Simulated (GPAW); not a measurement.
Consider NiSe (Sederholmite, P6_3/mmc).

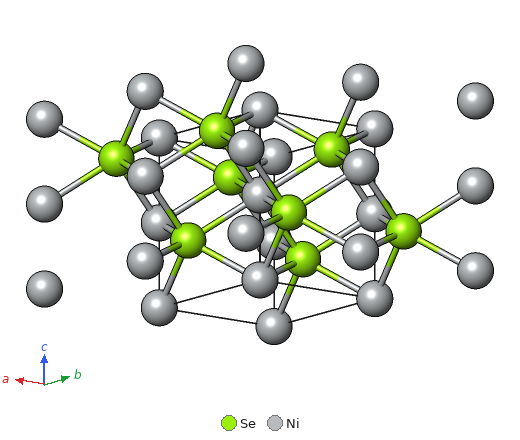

The structure (selenium green, nickel light grey). Bonds to atoms that aren't drawn are left out. 2×2×1 cells are drawn. Some periodic images of atoms are drawn too.

```xyz
4
Lattice="3.6613 0.0000 0.0000 -1.8307 3.1708 0.0000 0.0000 0.0000 5.3562" Properties=species:S:1:pos:R:3 pbc="T T T"
Se    1.8307    1.0569    4.0171
Se    0.0000    2.1139    1.3391
Ni    0.0000    0.0000    2.6781
Ni    0.0000    0.0000    0.0000
```

Absorber: atom 3, with 6 Se at 2.50 Å (octahedral, site symmetry -3m). Method: GPAW, LDA, excited-electron core hole (neutral cell), 12-atom cell with 6.3 Å between holes, 4×4×4 k points, dipole transitions, Gaussian full width 1.44 eV up to 4 eV, rising linearly to 3.5 eV at 25 eV.

**Question.** Where do the maxima of the Ni K edge fall?

Main maxima up to 30 eV above the zero (height): 0.5 eV (0.20), 7.1 eV (1.86) and 15.3 eV (1.26). A K edge sees empty p states, which here mix into the lowest empty bands, so that weight starts at the zero. The total-energy difference is 8311.70 eV. The tabulated edge of the element is 8333 eV. The functional leaves an error in such absolute values: in the free atom LDA prices this hole 17.6 eV below PBE (computed apart), and PBE is itself good to a few eV.

The Ni K spectrum (energy from the lowest empty level; intensity scaled to a mean of 1 over the first 20 eV; polarised curves are means over the symmetry-equivalent atoms):

```csv
E (eV),isotropic,ε ⊥ c,ε ∥ c
-2.0,0.00,0.00,0.00
-0.5,0.07,0.07,0.07
1.0,0.16,0.17,0.15
2.5,0.07,0.07,0.07
4.0,0.54,0.47,0.67
5.5,1.11,1.16,1.01
7.0,1.86,1.90,1.77
8.5,1.43,1.43,1.42
10.0,1.04,1.01,1.09
11.5,1.13,1.14,1.11
13.0,1.18,1.23,1.10
14.5,1.23,1.27,1.15
16.0,1.23,1.23,1.24
17.5,1.08,0.99,1.27
19.0,1.06,1.01,1.15
20.5,1.06,1.06,1.07
22.0,1.00,1.02,0.96
23.5,0.97,0.99,0.91
25.0,0.96,0.97,0.93
26.5,0.93,0.93,0.93
28.0,0.84,0.83,0.86
29.5,0.79,0.78,0.82
31.0,0.81,0.79,0.84
```

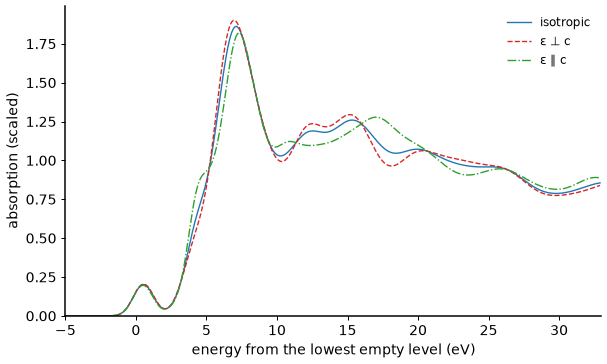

The Ni K edge.

The hole lies in one spin channel, while the script sums the empty states of both and takes the lower zero; where the two channels are split, this blurs and shifts the curve. The unit cell's mesh shows no gap over 0.35 eV. That is right for a metallic compound; for a small-gap or correlated insulator it would be the fault of the functional or of the assumed magnetic order, and the hole would be screened too well. Quadrupole 1s→3d transitions, which feed the pre-edge, are not in the dipole spectrum. The starting moments shrank to 0.00 μB or less, so this is hardly a magnetic state. The holes are only 6.3 Å apart, so the shape is probably not converged with cell size; no larger cell was run here. The mesh is coarse (0.30 Å⁻¹ between points), so small maxima may be mesh ripples. Lifetime broadening is put in by hand, and intensities beyond about 20 eV depend on it and on the partial waves. The structure is a published determination, not relaxed.

Measured cost of the runs behind these results (GPAW, LDA, spin-polarised, NiSe, cutoff 430 eV), all on 4 MPI ranks of AMD EPYC 9R14 (Zen 4), shared host:

| run | atoms | k-mesh | spectrum's k-mesh | empty bands | core hole | wall time |
| --- | --- | --- | --- | --- | --- | --- |
| SCF | 4 | 8×8×5 | – | – | – | 14 s |
| core-level spectrum | 12 | 3×3×3 | 4×4×4 | 144 | XCH | 3.1 min |

[Banner, clock and machine lines of the logs are left out without a mark of their own.]

[Logs are printed without paths, hosts, clocks, repeated set-up lines and the standing remarks that a program may print on its own settings, such as how far it seeks lower states.]

[Hosts, paths, dates, database ids (printed as entryN), source tags and the programs' standing remarks are cut or masked in the printed files.]

[Lists of maxima count a maximum above −3 eV only where it reaches 4 % of the highest in the window and stands out from its surroundings by 2 % of it (1.5 % where it reaches 55 %); shoulders and weaker maxima are passed over, and of the rest the first, up to two pre-edge ones and the few strongest are named.]
